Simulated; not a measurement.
# Cs: element swaps in one structure

What happens to the structure of Cs under Cs → Ba; Cs → Na; Cs → Rb? Each swap replaces an element on all its sites; cell and atoms are relaxed again.

Program: an electronic-structure code. Level of theory: DFT PBE, scalar-relativistic, plane waves, PAW. These are calculated values, not measurements.

## 1. The structure to begin with

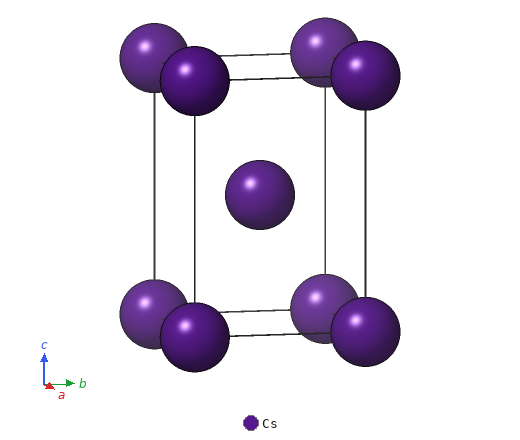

The starting structure, seen slightly off an axis (caesium purple). Atoms on the faces are drawn again on the opposite ones. The cell drawn here is the conventional one.

Coordinates:

```cif
data_structure
_symmetry_space_group_name_H-M 'P 1'
_symmetry_Int_Tables_number 1
_cell_length_a 5.5279
_cell_length_b 5.5279
_cell_length_c 5.5279
_cell_angle_alpha 121.394
_cell_angle_beta 121.394
_cell_angle_gamma 87.602
_cell_volume 116.82
loop_
_atom_site_label
_atom_site_type_symbol
_atom_site_fract_x
_atom_site_fract_y
_atom_site_fract_z
_atom_site_occupancy
Cs1 Cs 0.00000 0.00000 0.00000 1
```

It goes back to an entry of the Materials Project, which need not be the stable form.

It is the result of an earlier relaxation at this level (volume 116.82 Å³/atom; gap on the mesh: none (metal)).

## 2. Cs → Ba: the starting cell

The start of Ba: fractional positions of relaxed Cs, cell scaled by 0.913, a guess from tabulated radii.

## 3. Probe: one point at the start (Ba)

input.yaml

```yaml
crystal:
  lattice:
    - [-2.4695465834, 2.4695465834, 3.6417735726]
    - [2.4695465834, -2.4695465834, 3.6417735726]
    - [2.4695465834, 2.4695465834, -3.6417735726]
  atoms:
    - { symbol: Ba, position: [0.0, 0.0, 0.0] }
basis:
  ecutwfc: 420
kpoints:
  mp_grid: { grid: [6, 6, 6] }
hamiltonian:
  xc: pbe
scf:
  occupations: { method: gaussian, width: 0.1 }
output:
  forces: true
  stress: true
  eigenvalues: true
```

What it wrote, cut to the lines that bear on the results:

```text
Warning: RAYON_NUM_THREADS=1 ignored (pool sized by the plan → 1); use --threads N
[...]
Pseudopotentials: kind: paw
Pseudopotential: Ba, paw, valence charge 10, recommended cutoff 420 eV (normal), Ba.paw
Functional definition: PBE
[...]
Crystal: 1 atoms, lattice volume = 88.840 Å³
Basis set: ecut = 420 eV, 1745 PW (Γ), exchange–correlation on 72×72×72 points (8 copies of the dense FFT grid, shifted against one another)
Bands: 9, of which v1, the nominal top of the filled ones, is band 5 counted from 1 (4 counted from 0)
Symmetry: 16 space group operations
Space group: I4/mmm (ITA 139), of the structure as read, at distance tolerance 4.5e-5 Å
k-points: 30 of 216
[...]
SCF iter   6: F=-5949.355062 eV  HF=-5949.355062 eV  |F-HF|=1.96e-9  |Δ(HF+E_count)|=   2.54e-8  Δρ=2.63e-6  dr2=1.14e-8  ethr=1.00e-9  ⟨swp⟩=5.6  Hψ=1437  notcnv=0
[...]
SCF converged after 6 iterations
Free energy (F): -5949.355062 eV
[...]
E sigma→0 (E₀):  -5949.349073 eV
Entropy (-TS):   -0.011979 eV (-11.979 meV/atom)
Fermi energy:    3.701804 eV
[...]
--- Forces (eV/Å), atoms counted from 1 ---
  atom   1  Ba     0.00000000     0.00000000     0.00000000
[...]
--- Stress (GPa, compression-positive) ---
       -1.615928       0.000000       0.000000
        0.000000      -1.615928      -0.000000
        0.000000       0.000000      -1.653723
  P = ⅓ Tr σ = -1.6285 GPa (-16.285 kbar)
--- Band table (eV; the first three rows and the last of 30) ---
  k-point 0: bands = ["-25.8856", "-10.9399", "-10.9385", "-10.9385", "1.1394", "4.9598", "5.1349", "5.1349", "5.9658"]
[...]
```

Run time: 2 s. Hardware: 1 thread of an Arm CPU, shared host; peak memory 0.32 GiB.

Read-out: pressure -1.6 GPa, largest force 0.00 eV/Å, gap on this mesh 0.04 eV. The gap decides the next run's mesh: 12×12×12 points.

(Continued in part 2 of 4.)
